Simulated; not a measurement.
**C₂H₁₁InSSi₂: a spread of methods and bases**

Aim: run C₂H₁₁InSSi₂ under a spread of inputs, and see what each costs and gives.

Computed with an electronic-structure code, Gaussian basis. Level: the settings change from run to run.

### Step 1. The relaxed structure

An earlier PBE0-D4 in a triple-zeta def2 set relaxation fixed the geometry. In takes a core potential in def2 sets; no spin-orbit term is included.

SMILES `CS[SiH]([SiH3])[CH2][InH2]`, 17 atoms, charge 0, spin multiplicity 1.

Atoms are counted from 1 here; the program's logs count them from 0.

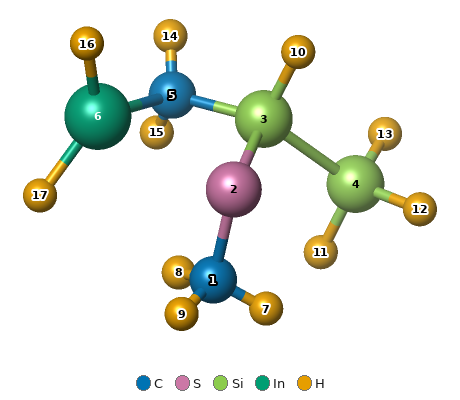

The geometry (carbon blue, sulfur pink, silicon green, indium teal, hydrogen amber); atoms are numbered from 1 in the order of the file.

### Step 2. SVWN5/STO-3G

Options: atoms shaken by 0.03 Å, a point charge of 2.00 e beside it.

Input file in.yaml:

```yaml
crystal:
  periodic: [false, false, false]
  atoms:
    - {symbol: C, position_ang: [0.547176, -1.998081, -0.100056]}
    - {symbol: S, position_ang: [1.399483, -0.682183, 0.826056]}
    - {symbol: Si, position_ang: [0.420849, 1.093054, -0.123608]}
    - {symbol: Si, position_ang: [0.493793, 0.899456, -2.368253]}
    - {symbol: C, position_ang: [-1.243961, 1.129449, 0.712886]}
    - {symbol: In, position_ang: [-0.781871, -0.143458, 2.487522]}
    - {symbol: H, position_ang: [0.953860, -2.121186, -1.081900]}
    - {symbol: H, position_ang: [-0.455283, -1.866799, -0.160922]}
    - {symbol: H, position_ang: [0.746054, -2.979290, 0.449474]}
    - {symbol: H, position_ang: [1.260165, 2.217838, 0.433888]}
    - {symbol: H, position_ang: [-0.317946, -0.227346, -2.897892]}
    - {symbol: H, position_ang: [1.921312, 0.634639, -2.779711]}
    - {symbol: H, position_ang: [0.034108, 2.191853, -3.016684]}
    - {symbol: H, position_ang: [-1.552691, 2.149084, 1.002463]}
    - {symbol: H, position_ang: [-2.037229, 0.700767, 0.159934]}
    - {symbol: H, position_ang: [-0.066162, 0.699430, 3.907895]}
    - {symbol: H, position_ang: [-1.518314, -1.633783, 2.588290]}
basis:
  gaussian: {orbitals: STO-3G, point_charges: [{charge: 2.00, position_ang: [5.091, 0.016, 0.535]}]}
hamiltonian: {xc: {name: SVWN5}}
output: {forces: true}
```

Run with:

```bash
dft run in.yaml --threads 2 --pin off --events-out ev --progress --plain --max-ram 22528MiB --backend cpu
```

What it wrote:

```text
Functional definition: SVWN5
  name "SVWN5"
  cite "Dirac, Proc. Camb. Phil. Soc. 26, 376 (1930) doi:10.1017/S0305004100016108"
  cite "Slater, Phys. Rev. 81, 385 (1951) doi:10.1103/PhysRev.81.385"
  cite "Vosko, Wilk & Nusair, Can. J. Phys. 58, 1200 (1980) doi:10.1139/p80-159"
  exchange = slater_x
  correlation = vwn5_c
958 factors; integrals over basis functions are off by at most 7.1e-5 eV
mean field evaluation 1: about -182929.3642 eV, gradient 3.3e1 eV
mean field evaluation 2: about -182927.5272 eV, gradient 4.0e1 eV
mean field evaluation 4: about -182933.2035 eV, gradient 1.7e0 eV
mean field evaluation 8: about -182933.0609 eV, gradient 5.5e-2 eV
mean field -182933.06089183 eV, -6722.6659912924 hartree, gradient 4.4e-5 eV, S^2 0.000000; 0 other end points of the search recorded, 0 dependent functions left out
the calculation of the forces begins
reference -182933.06092113 eV, -6722.6659923695 hartree; 58, 58 occupied and 17, 17 virtual orbitals, 958 factors
Total energy: -182933.06092113 eV, -6722.6659923695 hartree
Atom 0 at     0.547176    -1.998081    -0.100056 Å, force     4.596662    -2.114555     2.134553 eV/Å
Atom 1 at     1.399483    -0.682183     0.826056 Å, force    -0.627364     0.699634     0.098680 eV/Å
Atom 2 at     0.420849     1.093054    -0.123608 Å, force    -0.604461     0.705302     0.793341 eV/Å
Atom 3 at     0.493793     0.899456    -2.368253 Å, force     0.446155     0.402405    -1.422914 eV/Å
Atom 4 at    -1.243961     1.129449     0.712886 Å, force     1.999201    -0.300472     2.512902 eV/Å
Atom 5 at    -0.781871    -0.143458     2.487522 Å, force    -0.197919     0.222043     0.823953 eV/Å
Atom 6 at     0.953860    -2.121186    -1.081900 Å, force     0.500783     0.015519    -1.367388 eV/Å
Atom 7 at    -0.455283    -1.866799    -0.160922 Å, force    -4.455864     0.748639    -0.106397 eV/Å
Atom 8 at     0.746054    -2.979290     0.449474 Å, force    -0.435404     1.221225    -0.637351 eV/Å
Atom 9 at     1.260165     2.217838     0.433888 Å, force    -0.368121    -0.983523    -0.568366 eV/Å
Atom 10 at    -0.317946    -0.227346    -2.897892 Å, force     0.443396     0.627230     0.475393 eV/Å
Atom 11 at     1.921312     0.634639    -2.779711 Å, force    -1.104377     0.254730     0.336834 eV/Å
Atom 12 at     0.034108     2.191853    -3.016684 Å, force     0.507526    -1.243665     0.693094 eV/Å
Atom 13 at    -1.552691     2.149084     1.002463 Å, force     0.298347    -0.181402    -0.071090 eV/Å
Atom 14 at    -2.037229     0.700767     0.159934 Å, force    -1.104798    -0.749847    -1.120774 eV/Å
Atom 15 at    -0.066162     0.699430     3.907895 Å, force    -0.855425    -1.260407    -2.384985 eV/Å
Atom 16 at    -1.518314    -1.633783     2.588290 Å, force     1.180745     1.998955    -0.293364 eV/Å
Dipole moment:    -0.264301    -0.026017    -0.663955 e Å
```

It took 1.9 s on 2 threads of AMD EPYC 7R13, shared host.

Largest force 5.492 eV/Å, dipole 3.43 D.

### Step 3. r2SCAN/STO-3G

This run has charge -1, multiplicity 2, D3(BJ) dispersion, high accuracy.

Input file in.yaml:

```yaml
crystal:
  periodic: [false, false, false]
  atoms:
    - {symbol: C, position_ang: [0.587834, -2.028042, -0.096052]}
    - {symbol: S, position_ang: [1.400443, -0.679093, 0.809141]}
    - {symbol: Si, position_ang: [0.406321, 1.079095, -0.063247]}
    - {symbol: Si, position_ang: [0.530197, 0.907475, -2.397491]}
    - {symbol: C, position_ang: [-1.248199, 1.136343, 0.741342]}
    - {symbol: In, position_ang: [-0.770859, -0.101049, 2.521013]}
    - {symbol: H, position_ang: [1.014380, -2.112949, -1.094683]}
    - {symbol: H, position_ang: [-0.489525, -1.876666, -0.160619]}
    - {symbol: H, position_ang: [0.778279, -2.945733, 0.458817]}
    - {symbol: H, position_ang: [1.293659, 2.169803, 0.425248]}
    - {symbol: H, position_ang: [-0.328473, -0.214658, -2.868014]}
    - {symbol: H, position_ang: [1.925467, 0.654924, -2.848507]}
    - {symbol: H, position_ang: [0.035070, 2.164232, -3.022006]}
    - {symbol: H, position_ang: [-1.545221, 2.153829, 1.001271]}
    - {symbol: H, position_ang: [-2.040695, 0.666400, 0.157236]}
    - {symbol: H, position_ang: [-0.061843, 0.698747, 3.871139]}
    - {symbol: H, position_ang: [-1.486848, -1.672650, 2.565401]}
basis:
  gaussian: {orbitals: STO-3G}
total_charge: -1
magnetization: {spin_polarized: true, initial_magnetization: 1}
hamiltonian: {xc: {name: r2SCAN}, dispersion: d3bj}
accuracy: high
output: {forces: true}
```

Launched as before.

What it wrote:

```text
Warning: the engine holds no damping parameters fitted to this dispersion correction and functional, so the run takes those fitted to r2scan beside the three-body term, which d3bj leaves out (hamiltonian.dispersion, under Limitations)
Functional definition: r2SCAN
  name "r2SCAN"
  cite "Furness, Kaplan, Ning, Perdew & Sun, J. Phys. Chem. Lett. 11, 8208 (2020) doi:10.1021/acs.jpclett.0c02405"
  cite "Furness, Kaplan, Ning, Perdew & Sun, J. Phys. Chem. Lett. 11, 9248 (2020) doi:10.1021/acs.jpclett.0c03077"
  parent r2scan
  parameter k0 = 0.174
  parameter k1 = 0.065
  parameter a1 = 4.9479
  exchange = r2scan_x(k0 = k0, k1 = k1, a1 = a1)
  correlation = r2scan_c
1648 factors; integrals over basis functions are off by at most 2.5e-8 eV
mean field evaluation 1: about -183201.7381 eV, gradient 2.4e1 eV
mean field evaluation 2: about -183193.7230 eV, gradient 3.8e1 eV
mean field evaluation 4: about -183205.6039 eV, gradient 9.0e0 eV
mean field evaluation 8: about -183207.1655 eV, gradient 2.4e-1 eV
mean field evaluation 16: about -183207.0090 eV, gradient 2.1e-3 eV
mean field evaluation 32: about -183204.2392 eV, gradient 1.0e1 eV
mean field -183207.00896528 eV, -6732.7333973030 hartree, gradient 4.5e-8 eV, S^2 0.756211; 4 other end points of the search recorded, 0 dependent functions left out
the calculation of the forces begins
reference -183207.00896694 eV, -6732.7333973641 hartree; 59, 58 occupied and 16, 17 virtual orbitals, 1648 factors
Total energy: -183207.17930472 eV, -6732.7396571621 hartree
Atom 0 at     0.587834    -2.028042    -0.096052 Å, force     0.327615     0.442089    -0.062352 eV/Å
Atom 1 at     1.400443    -0.679093     0.809141 Å, force     1.351326     0.054239    -0.362232 eV/Å
Atom 2 at     0.406321     1.079095    -0.063247 Å, force     0.143874     0.046560    -0.111976 eV/Å
Atom 3 at     0.530197     0.907475    -2.397491 Å, force     0.370005     0.125682    -0.152934 eV/Å
Atom 4 at    -1.248199     1.136343     0.741342 Å, force     0.366826    -1.107370     2.309382 eV/Å
Atom 5 at    -0.770859    -0.101049     2.521013 Å, force    -2.077897     0.466990     2.380437 eV/Å
Atom 6 at     1.014380    -2.112949    -1.094683 Å, force    -0.041257    -0.302744    -0.557063 eV/Å
Atom 7 at    -0.489525    -1.876666    -0.160619 Å, force    -0.390385    -0.033335    -0.061525 eV/Å
Atom 8 at     0.778279    -2.945733     0.458817 Å, force    -0.015584    -0.408909     0.053492 eV/Å
Atom 9 at     1.293659     2.169803     0.425248 Å, force    -0.401134    -0.467886    -0.161843 eV/Å
Atom 10 at    -0.328473    -0.214658    -2.868014 Å, force     0.593945     0.754515    -0.101794 eV/Å
Atom 11 at     1.925467     0.654924    -2.848507 Å, force    -0.743277     0.088010    -0.484366 eV/Å
Atom 12 at     0.035070     2.164232    -3.022006 Å, force     0.318138    -0.823608    -0.171496 eV/Å
Atom 13 at    -1.545221     2.153829     1.001271 Å, force    -0.103979     0.143486    -0.125194 eV/Å
Atom 14 at    -2.040695     0.666400     0.157236 Å, force    -0.029828     0.119173    -0.293684 eV/Å
Atom 15 at    -0.061843     0.698747     3.871139 Å, force    -0.831087    -1.037466    -1.877863 eV/Å
Atom 16 at    -1.486848    -1.672650     2.565401 Å, force     1.162697     1.940572    -0.218991 eV/Å
Dipole moment:     0.383358    -0.090039    -0.746298 e Å
```

Wall time 30 s (2 threads of AMD EPYC 7R13, shared host).

Largest force 3.194 eV/Å, ⟨S²⟩ 0.756.

### Step 4. B97/x2c-TZVPPall

Set apart from the defaults: charge +1, multiplicity 2, atoms shaken by 0.15 Å.

Input file in.yaml:

```yaml
crystal:
  periodic: [false, false, false]
  atoms:
    - {symbol: C, position_ang: [0.272490, -2.076226, -0.148270]}
    - {symbol: S, position_ang: [1.482491, -0.613428, 0.839668]}
    - {symbol: Si, position_ang: [0.328099, 0.847156, -0.009594]}
    - {symbol: Si, position_ang: [0.543782, 0.790679, -2.233408]}
    - {symbol: C, position_ang: [-1.173329, 1.101022, 0.639095]}
    - {symbol: In, position_ang: [-0.850389, -0.200496, 2.479069]}
    - {symbol: H, position_ang: [1.065861, -1.913294, -1.251079]}
    - {symbol: H, position_ang: [-0.467196, -1.707543, -0.134986]}
    - {symbol: H, position_ang: [0.945989, -3.062004, 0.558121]}
    - {symbol: H, position_ang: [1.461829, 2.280892, 0.412264]}
    - {symbol: H, position_ang: [-0.432482, -0.022485, -2.838835]}
    - {symbol: H, position_ang: [1.943262, 0.478602, -2.763400]}
    - {symbol: H, position_ang: [0.013759, 2.382030, -2.957703]}
    - {symbol: H, position_ang: [-1.532787, 1.860328, 0.733998]}
    - {symbol: H, position_ang: [-2.059533, 0.691903, 0.302907]}
    - {symbol: H, position_ang: [0.402556, 0.633303, 4.202818]}
    - {symbol: H, position_ang: [-1.394247, -1.494032, 2.716039]}
basis:
  gaussian: {orbitals: x2c-TZVPPall}
total_charge: 1
magnetization: {spin_polarized: true, initial_magnetization: 1}
hamiltonian: {xc: {name: B97}}
output: {forces: true}
```

Run with:

```bash
dft run in.yaml --threads 2 --pin off --events-out ev --progress --plain --max-ram 22528MiB --backend cuda --devices 0, --max-vram 18GiB
```

What it wrote:

```text
Functional definition: B97
  name "B97"
  cite "Becke, J. Chem. Phys. 107, 8554 (1997) doi:10.1063/1.475007"
  parameter cx = 0.1943
  parameter cx0 = 0.8094
  parameter cx1 = 0.5073
  parameter cx2 = 0.7481
  parameter css0 = 0.1737
  parameter css1 = 2.3487
  parameter css2 = -2.4868
  parameter cos0 = 0.9454
  parameter cos1 = 0.7471
  parameter cos2 = -4.5961
  exchange = spin_sum(e_x_unif_s*poly(b97_u_x, cx0, cx1, cx2)) + cx*exact_x
  correlation = spin_sum(e_c_pw_same_spin*poly(b97_u_same, css0, css1, css2))
      + integral(e_c_pw_opposite_spin*poly(b97_u_opposite, cos0, cos1, cos2))
2572 factors; their error is unknown
mean field evaluation 1: about -188886.9107 eV, gradient 7.4e1 eV
mean field evaluation 2: about -188707.7930 eV, gradient 1.5e2 eV
mean field evaluation 4: about -188911.3338 eV, gradient 2.3e1 eV
mean field evaluation 8: about -188914.1764 eV, gradient 6.8e-1 eV
mean field evaluation 16: about -188914.5005 eV, gradient 9.9e-3 eV
mean field evaluation 32: about -188914.2877 eV, gradient 1.0e0 eV
mean field -188914.50046998 eV, -6942.4798414242 hartree, gradient 2.8e-5 eV, S^2 0.776316; 6 other end points of the search recorded, 0 dependent functions left out
the calculation of the forces begins
reference -188914.50051055 eV, -6942.4798429151 hartree; 58, 57 occupied and 344, 345 virtual orbitals, 2572 factors
Total energy: -188914.50051055 eV, -6942.4798429151 hartree
Relativity: scalar
Atom 0 at     0.272490    -2.076226    -0.148270 Å, force    26.361463    -9.643166    -0.652905 eV/Å
Atom 1 at     1.482491    -0.613428     0.839668 Å, force    -0.781612    -2.346832     0.331755 eV/Å
Atom 2 at     0.328099     0.847156    -0.009594 Å, force     6.380747     4.274669    -0.973159 eV/Å
Atom 3 at     0.543782     0.790679    -2.233408 Å, force     0.622510     3.532729    -3.220685 eV/Å
Atom 4 at    -1.173329     1.101022     0.639095 Å, force     2.944118   -13.741601     1.433442 eV/Å
Atom 5 at    -0.850389    -0.200496     2.479069 Å, force     3.018761     6.176239    -0.868354 eV/Å
Atom 6 at     1.065861    -1.913294    -1.251079 Å, force    -3.276935    -0.965799     3.302349 eV/Å
Atom 7 at    -0.467196    -1.707543    -0.134986 Å, force   -18.454660     7.684939     0.393184 eV/Å
Atom 8 at     0.945989    -3.062004     0.558121 Å, force    -3.451849     2.839065    -2.493077 eV/Å
Atom 9 at     1.461829     2.280892     0.412264 Å, force    -1.906126    -2.120130    -0.617968 eV/Å
Atom 10 at    -0.432482    -0.022485    -2.838835 Å, force    -1.002397    -1.285034    -0.503992 eV/Å
Atom 11 at     1.943262     0.478602    -2.763400 Å, force    -0.653614     0.072572     0.530306 eV/Å
Atom 12 at     0.013759     2.382030    -2.957703 Å, force     0.985798    -2.394633     1.471741 eV/Å
Atom 13 at    -1.532787     1.860328     0.733998 Å, force    -5.887135    16.519165     2.407509 eV/Å
Atom 14 at    -2.059533     0.691903     0.302907 Å, force    -1.802650    -2.357044    -1.080666 eV/Å
Atom 15 at     0.402556     0.633303     4.202818 Å, force    -0.545697    -0.195329    -0.862557 eV/Å
Atom 16 at    -1.394247    -1.494032     2.716039 Å, force    -2.550722    -6.049809     1.403075 eV/Å
Dipole moment:    -0.294293    -0.428555     0.197005 e Å
```

Run time: 14 s. Hardware: 1 × H100 (card shared with other runs) with 2 threads of AMD EPYC 7R13, shared host; peak host memory 1.3 GiB.

Largest force 28.077 eV/Å, ⟨S²⟩ 0.776.

### Step 5. rPW86-PBE/def2-TZVPP

This run has unrestricted orbitals, a point charge of 1.00 e beside it, D4 dispersion.

Input file in.yaml:

```yaml
crystal:
  periodic: [false, false, false]
  atoms:
    - {symbol: C, position_ang: [0.587834, -2.028042, -0.096052]}
    - {symbol: S, position_ang: [1.400443, -0.679093, 0.809141]}
    - {symbol: Si, position_ang: [0.406321, 1.079095, -0.063247]}
    - {symbol: Si, position_ang: [0.530197, 0.907475, -2.397491]}
    - {symbol: C, position_ang: [-1.248199, 1.136343, 0.741342]}
    - {symbol: In, position_ang: [-0.770859, -0.101049, 2.521013]}
    - {symbol: H, position_ang: [1.014380, -2.112949, -1.094683]}
    - {symbol: H, position_ang: [-0.489525, -1.876666, -0.160619]}
    - {symbol: H, position_ang: [0.778279, -2.945733, 0.458817]}
    - {symbol: H, position_ang: [1.293659, 2.169803, 0.425248]}
    - {symbol: H, position_ang: [-0.328473, -0.214658, -2.868014]}
    - {symbol: H, position_ang: [1.925467, 0.654924, -2.848507]}
    - {symbol: H, position_ang: [0.035070, 2.164232, -3.022006]}
    - {symbol: H, position_ang: [-1.545221, 2.153829, 1.001271]}
    - {symbol: H, position_ang: [-2.040695, 0.666400, 0.157236]}
    - {symbol: H, position_ang: [-0.061843, 0.698747, 3.871139]}
    - {symbol: H, position_ang: [-1.486848, -1.672650, 2.565401]}
basis:
  gaussian: {orbitals: def2-TZVPP, point_charges: [{charge: 1.00, position_ang: [4.621, -0.189, 0.016]}]}
magnetization: {spin_polarized: true, initial_magnetization: 0}
hamiltonian: {xc: {name: rPW86-PBE}, dispersion: d4}
output: {forces: true}
```

Same command.

What it wrote:

```text
Functional definition: rPW86-PBE
  name "rPW86-PBE"
  cite "Murray, Lee & Langreth, J. Chem. Theory Comput. 5, 2754 (2009) doi:10.1021/ct900365q"
  cite "Perdew, Burke & Ernzerhof, Phys. Rev. Lett. 77, 3865 (1996) doi:10.1103/PhysRevLett.77.3865"
  parent pbe
  exchange = rpw86_x
  correlation = pbe_c
2257 factors; their error is unknown
mean field evaluation 1: about -34038.8316 eV, gradient 6.4e1 eV
mean field evaluation 2: about -33999.2232 eV, gradient 9.4e1 eV
mean field evaluation 4: about -34057.2455 eV, gradient 9.7e0 eV
mean field evaluation 8: about -34057.7203 eV, gradient 1.0e-1 eV
mean field evaluation 16: about -34057.6694 eV, gradient 5.2e-3 eV
mean field -34057.66942414 eV, -1251.5962662195 hartree, gradient 3.9e-5 eV, S^2 0.000000; 0 other end points of the search recorded, 0 dependent functions left out
the calculation of the forces begins
reference -34057.66960095 eV, -1251.5962727172 hartree; 44, 44 occupied and 348, 348 virtual orbitals, 2257 factors
Total energy: -34058.31723849 eV, -1251.6200729578 hartree
Atom 0 at     0.587834    -2.028042    -0.096052 Å, force     0.022739    -0.423585    -0.255544 eV/Å
Atom 1 at     1.400443    -0.679093     0.809141 Å, force     1.127417    -0.027984     0.119992 eV/Å
Atom 2 at     0.406321     1.079095    -0.063247 Å, force    -0.387738     0.605250    -0.340987 eV/Å
Atom 3 at     0.530197     0.907475    -2.397491 Å, force    -0.223130     0.038659    -0.188030 eV/Å
Atom 4 at    -1.248199     1.136343     0.741342 Å, force     0.038500     0.082742    -0.274947 eV/Å
Atom 5 at    -0.770859    -0.101049     2.521013 Å, force    -0.492704    -0.066082     0.712328 eV/Å
Atom 6 at     1.014380    -2.112949    -1.094683 Å, force    -0.040339    -0.035997    -0.108006 eV/Å
Atom 7 at    -0.489525    -1.876666    -0.160619 Å, force    -0.057503     0.069125     0.040034 eV/Å
Atom 8 at     0.778279    -2.945733     0.458817 Å, force    -0.021903    -0.092026     0.044787 eV/Å
Atom 9 at     1.293659     2.169803     0.425248 Å, force     0.157940     0.026094     0.062243 eV/Å
Atom 10 at    -0.328473    -0.214658    -2.868014 Å, force     0.045004    -0.048813     0.027399 eV/Å
Atom 11 at     1.925467     0.654924    -2.848507 Å, force     0.180186    -0.042968    -0.018908 eV/Å
Atom 12 at     0.035070     2.164232    -3.022006 Å, force     0.051761     0.023581     0.036673 eV/Å
Atom 13 at    -1.545221     2.153829     1.001271 Å, force     0.009275     0.051410     0.056776 eV/Å
Atom 14 at    -2.040695     0.666400     0.157236 Å, force    -0.041445    -0.033525    -0.035696 eV/Å
Atom 15 at    -0.061843     0.698747     3.871139 Å, force     0.144710     0.073947     0.059270 eV/Å
Atom 16 at    -1.486848    -1.672650     2.565401 Å, force     0.025828    -0.134404    -0.065776 eV/Å
Dipole moment:    -0.849973    -0.053511    -0.309322 e Å
```

Run time: 6.5 s. Hardware: 1 × H100 (card shared with other runs) with 2 threads of AMD EPYC 7R13, shared host; peak host memory 1.2 GiB.

Largest force 1.134 eV/Å, dipole 4.35 D, ⟨S²⟩ 0.000.

### Step 6. wB97/def2-TZVPD

This run has charge +1, multiplicity 2.

in.yaml, as its differences from that of step 5:

```diff
@@ -21,5 +21,5 @@
 basis:
-  gaussian: {orbitals: def2-TZVPP, point_charges: [{charge: 1.00, position_ang: [4.621, -0.189, 0.016]}]}
-magnetization: {spin_polarized: true, initial_magnetization: 0}
-hamiltonian: {xc: {name: rPW86-PBE}, dispersion: d4}
-output: {forces: true}
+  gaussian: {orbitals: def2-TZVPD}
+total_charge: 1
+magnetization: {spin_polarized: true, initial_magnetization: 1}
+hamiltonian: {xc: {name: wB97}}
```

The command is unchanged.

What it wrote:

```text
Functional definition: wB97
  name "wB97"
  cite "Chai & Head-Gordon, J. Chem. Phys. 128, 084106 (2008) doi:10.1063/1.2834918"
  cite "Becke, J. Chem. Phys. 107, 8554 (1997) doi:10.1063/1.475007"
  parameter omega = 0.4/bohr
  parameter cx1 = 1.13116
  parameter cx2 = -2.74915
  parameter cx3 = 12.0900
  parameter cx4 = -5.71642
  parameter css1 = -2.55352
  parameter css2 = 11.8926
  parameter css3 = -26.9452
  parameter css4 = 17.0927
  parameter cos1 = 3.99051
  parameter cos2 = -17.0066
  parameter cos3 = 1.07292
  parameter cos4 = 8.88211
  # The coefficients of nought are those of the uniform gas.
  exchange = spin_sum(e_x_unif_sr(omega)*poly(b97_u_x, 1, cx1, cx2, cx3, cx4)) + exact_x_lr(omega)
  correlation = spin_sum(e_c_pw_same_spin*poly(b97_u_same, 1, css1, css2, css3, css4))
      + integral(e_c_pw_opposite_spin*poly(b97_u_opposite, 1, cos1, cos2, cos3, cos4))
2183 factors; their error is unknown
1076 factors; integrals over basis functions are off by at most 3.9e-5 eV
mean field evaluation 1: about -34000.5480 eV, gradient 4.2e1 eV
mean field evaluation 2: about -33999.7294 eV, gradient 4.6e1 eV
mean field evaluation 4: about -34010.7242 eV, gradient 4.0e0 eV
mean field evaluation 8: about -34011.3155 eV, gradient 7.1e-1 eV
mean field evaluation 16: about -34011.3207 eV, gradient 3.8e-2 eV
mean field evaluation 32: about -34011.1247 eV, gradient 1.6e0 eV
mean field -34011.32083850 eV, -1249.8929871137 hartree, gradient 6.8e-5 eV, S^2 0.762389; 2 other end points of the search recorded, 0 dependent functions left out
reference -34011.32081930 eV, -1249.8929864079 hartree; 44, 43 occupied and 317, 318 virtual orbitals, 2183 factors
Total energy: -34011.32081930 eV, -1249.8929864079 hartree
```

Wall time 9 s (1 × H100 (card shared with other runs) with 2 threads of AMD EPYC 7R13, shared host); peak host memory 1.2 GiB.

⟨S²⟩ 0.762.

(Part 1 of 2 ends here.)
